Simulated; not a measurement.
# Ag(CO)Cl (CAgClO): a spread of methods and bases

How do the results and run time of Ag(CO)Cl (CAgClO) respond when the settings are drawn wide?

The runs use an electronic-structure code, Gaussian basis; the settings change from run to run.

2 further runs of the same task are left out: 2 set aside as unsound or not needed. Runs told in other sessions of the task aren't counted.

## 1. The geometry

An earlier PBE-D4 in a triple-zeta def2 set relaxation fixed the geometry. Ag takes a core potential in def2 sets; no spin-orbit term is included.

4 atoms, charge 0, spin multiplicity 1.

Atoms are counted from 1 here; the program's logs count them from 0.

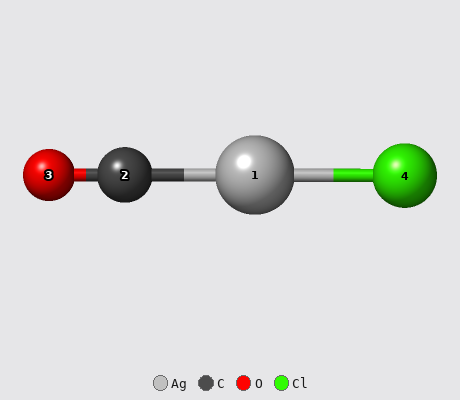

The structure; silver light grey, carbon dark grey, oxygen red, chlorine green; atoms are numbered from 1 in the order of the file.

## 2. PBE0/def2-mTZVPP

This run has multiplicity 3, the search for lower states set to full.

in.yaml reads:

```yaml
crystal:
  periodic: [false, false, false]
  atoms:
    - {symbol: Ag, position_ang: [-0.004422, 0.003747, -0.699822]}
    - {symbol: C, position_ang: [0.002806, -0.002413, 1.256086]}
    - {symbol: O, position_ang: [0.008749, -0.007673, 2.395431]}
    - {symbol: Cl, position_ang: [-0.007133, 0.006349, -2.951694]}
basis:
  gaussian: {orbitals: def2-mTZVPP}
magnetization: {spin_polarized: true, initial_magnetization: 2}
hamiltonian: {xc: {name: PBE0}}
scf: {lower_state_search: full}
```

Launch:

```
> dft run in.yaml --threads 4 --pin off --events-out ev --progress --plain --max-ram 3916MiB
```

The program printed (excerpt; [...] marks lines left out):

```text
Functional definition: PBE0
  name "PBE0"
  cite "Adamo & Barone, J. Chem. Phys. 110, 6158 (1999) doi:10.1063/1.478522"
  cite "Perdew, Burke & Ernzerhof, Phys. Rev. Lett. 77, 3865 (1996) doi:10.1103/PhysRevLett.77.3865"
  parent pbe
[...]
1017 factors; integrals over basis functions are off by at most 1.2e-3 eV
[...]
mean field -19596.87355155 eV, -720.1718197814 hartree, gradient 2.0e-6 eV, S^2 2.003908; 16 other end points of the search recorded, 0 dependent functions left out
reference -19596.87358648 eV, -720.1718210652 hartree; 26, 24 occupied and 77, 79 virtual orbitals, 1017 factors
Total energy: -19596.87358648 eV, -720.1718210652 hartree
```

Run time: 77 s. Hardware: 4 threads of Arm Neoverse V1, shared host.

⟨S²⟩ 2.004.

## 3. LC-wPBE/def2-mTZVP

Options: atoms shaken by 0.08 Å, the search for lower states set to light.

in.yaml reads:

```yaml
crystal:
  periodic: [false, false, false]
  atoms:
    - {symbol: Ag, position_ang: [-0.001002, -0.008065, -0.625215]}
    - {symbol: C, position_ang: [-0.117397, -0.012212, 1.300009]}
    - {symbol: O, position_ang: [0.030135, 0.036302, 2.245021]}
    - {symbol: Cl, position_ang: [-0.167086, -0.016613, -2.967156]}
basis:
  gaussian: {orbitals: def2-mTZVP}
hamiltonian: {xc: {name: LC-wPBE}}
scf: {lower_state_search: light}
```

The command is unchanged.

The program printed (excerpt; [...] marks lines left out):

```text
Functional definition: LC-wPBE
  name "LC-wPBE"
  cite "Vydrov & Scuseria, J. Chem. Phys. 125, 234109 (2006) doi:10.1063/1.2409292"
  cite "Heyd & Scuseria, J. Chem. Phys. 120, 7274 (2004) doi:10.1063/1.1668634"
  cite "Ernzerhof & Perdew, J. Chem. Phys. 109, 3313 (1998) doi:10.1063/1.476928"
  cite "Perdew, Burke & Ernzerhof, Phys. Rev. Lett. 77, 3865 (1996) doi:10.1103/PhysRevLett.77.3865"
  parent pbe
[...]
918 factors; their error is unknown
303 factors; integrals over basis functions are off by at most 8.4e-5 eV
[...]
mean field -19601.35168082 eV, -720.3363879967 hartree, gradient 5.9e-5 eV, S^2 0.000000; 0 other end points of the search recorded, 0 dependent functions left out
reference -19601.35168082 eV, -720.3363879969 hartree; 25, 25 occupied and 73, 73 virtual orbitals, 918 factors
Total energy: -19601.35168082 eV, -720.3363879969 hartree
```

Run time: 0.95 s. Hardware: 4 threads of Arm Neoverse V1, shared host.

## 4. wB97/def2-SVP

Options: charge +1, multiplicity 2, restricted open-shell orbitals, atoms shaken by 0.15 Å, a grid of angular degree 47.

in.yaml reads:

```yaml
crystal:
  periodic: [false, false, false]
  atoms:
    - {symbol: Ag, position_ang: [-0.091040, 0.169702, -0.768298]}
    - {symbol: C, position_ang: [-0.234047, 0.066878, 1.191865]}
    - {symbol: O, position_ang: [0.025643, 0.151135, 2.405874]}
    - {symbol: Cl, position_ang: [-0.026155, -0.092593, -3.052811]}
basis:
  gaussian: {orbitals: def2-SVP, final_grid: {core_spheres: 20, valence_spheres: 16, degree: 47}}
total_charge: 1
magnetization: {spin_polarized: false, initial_magnetization: 1}
hamiltonian: {xc: {name: wB97}}
```

Same command.

The program printed (excerpt; [...] marks lines left out):

```text
Functional definition: wB97
  name "wB97"
  cite "Chai & Head-Gordon, J. Chem. Phys. 128, 084106 (2008) doi:10.1063/1.2834918"
  cite "Becke, J. Chem. Phys. 107, 8554 (1997) doi:10.1063/1.475007"
[...]
  # The coefficients of nought are those of the uniform gas.
[...]
      + integral(e_c_pw_opposite_spin*poly(b97_u_opposite, 1, cos1, cos2, cos3, cos4))
778 factors; their error is unknown
218 factors; integrals over basis functions are off by at most 7.7e-5 eV
[...]
mean field -19589.76957807 eV, -719.9107535712 hartree, gradient 7.8e-6 eV, S^2 0.750000; 4 other end points of the search recorded, 0 dependent functions left out
reference -19589.76956662 eV, -719.9107531505 hartree; 25, 24 occupied and 52, 53 virtual orbitals, 778 factors
Total energy: -19589.76956662 eV, -719.9107531505 hartree
```

Run time: 8 s. Hardware: 4 threads of Arm Neoverse V1, shared host.

## 5. r2SCAN0/def2-mTZVPP

Set apart from the defaults: D4 dispersion.

in.yaml reads:

```yaml
crystal:
  periodic: [false, false, false]
  atoms:
    - {symbol: Ag, position_ang: [-0.004422, 0.003747, -0.699822]}
    - {symbol: C, position_ang: [0.002806, -0.002413, 1.256086]}
    - {symbol: O, position_ang: [0.008749, -0.007673, 2.395431]}
    - {symbol: Cl, position_ang: [-0.007133, 0.006349, -2.951694]}
basis:
  gaussian: {orbitals: def2-mTZVPP}
hamiltonian: {xc: {name: r2SCAN0}, dispersion: d4}
scf: {omitted_lower_state_checks: [starts]}
output: {forces: true}
```

Launched as before.

The program printed (excerpt; [...] marks lines left out):

```text
Functional definition: r2SCAN0
  name "r2SCAN0"
  cite "Bursch, Neugebauer, Ehlert & Grimme, J. Chem. Phys. 156, 134105 (2022) doi:10.1063/5.0086040"
  cite "Furness, Kaplan, Ning, Perdew & Sun, J. Phys. Chem. Lett. 11, 8208 (2020) doi:10.1021/acs.jpclett.0c02405"
  cite "Furness, Kaplan, Ning, Perdew & Sun, J. Phys. Chem. Lett. 11, 9248 (2020) doi:10.1021/acs.jpclett.0c03077"
  parent r2scan
[...]
1017 factors; integrals over basis functions are off by at most 1.2e-3 eV
[...]
mean field -19606.41054765 eV, -720.5222979239 hartree, gradient 2.0e-5 eV, S^2 0.000000; 0 other end points of the search recorded, 0 dependent functions left out
[...]
reference -19606.41055899 eV, -720.5222983404 hartree; 25, 25 occupied and 78, 78 virtual orbitals, 1017 factors
Total energy: -19606.43645238 eV, -720.5232499050 hartree
Atom 0 at    -0.004422     0.003747    -0.699822 Å, force     0.001066    -0.000501    -0.306353 eV/Å
Atom 1 at     0.002806    -0.002413     1.256086 Å, force     0.013771    -0.012706     2.949321 eV/Å
Atom 2 at     0.008749    -0.007673     2.395431 Å, force    -0.013235     0.011950    -2.449903 eV/Å
Atom 3 at    -0.007133     0.006349    -2.951694 Å, force    -0.001601     0.001257    -0.193065 eV/Å
Dipole moment:     0.001740    -0.001606     1.184696 e Å
Checks for a lower state left out: starts
```

Wall time 2.8 s (4 threads of Arm Neoverse V1, shared host).

Largest force 2.949 eV/Å, dipole 5.69 D.

## 6. The runs in one table

```
              level  charge  multiplicity  geometry  functions  energy (eV)    time
   PBE0/def2-mTZVPP       0             3   relaxed        103   -19596.874    77 s
 LC-wPBE/def2-mTZVP       0             1    shaken         98   -19601.352  0.95 s
      wB97/def2-SVP       1             2    shaken         77   -19589.770     8 s
r2SCAN0/def2-mTZVPP       0             1   relaxed        103   -19606.436   2.8 s
```

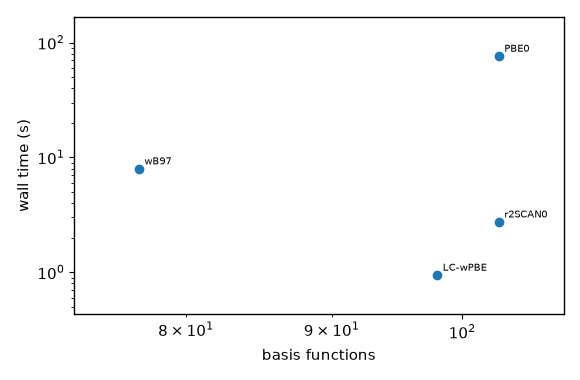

Wall time against the number of basis functions (shared host).

## 7. Outcome

| quantity | value |
| --- | --- |
| runs | 4 |
| quickest | LC-wPBE/def2-mTZVP, 0.95 s |
| slowest | PBE0/def2-mTZVPP, 77 s |

The runs differ in state or geometry as well as level, so their energies can't be set against each other. PBE0/def2-mTZVPP took 81 times as long as LC-wPBE/def2-mTZVP. The jobs differ in tasks and options as well as level. At the PBE-D4/def2-TZVP geometry and in the same state, the sound runs without point charges leave forces up to 2.95 eV/Å (r2SCAN0/def2-mTZVPP).
